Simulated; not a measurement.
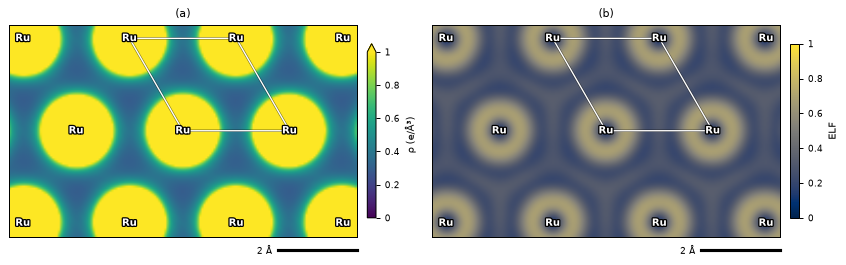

Figure 1: Ru. (a) valence pseudo-density; (b) ELF on the (001) plane of the conventional cell.

Space group P6₃/mmc; computed pressure about 5 GPa in this cell.

These are results of an electronic-structure code Kohn-Sham DFT of a periodic cell, PBE, built-in PAW, not measurements.

The density is the valence pseudo-density of a PAW calculation; it isn't the true density close to the nuclei.

Question: What do the fields say about this system?

Answer:
- The section cuts through Ru sites.
- Ru–Ru (2.71 Å): the density is about 0.39 e/Å³ at the midpoint; the ELF is about 0.30 at the midpoint.
- Between the atoms the lowest density in this plane is 0.3 e/Å³.
- The features right at Ru lie inside the PAW spheres, where the map follows smoothed inner orbitals and isn't to be read closely.

Question: Metal or insulator at this level of theory?

Answer: It is gapless in this calculation (a metal or semimetal).

Time and hardware: the PBE single point behind this (2 atoms in its input) took 2.2 s (wall time) on 2 threads of Intel Xeon at 2.5 GHz (Skylake/Cascade Lake), with a peak memory of 0.33 GiB. The host was shared with other jobs. The program was a development build.
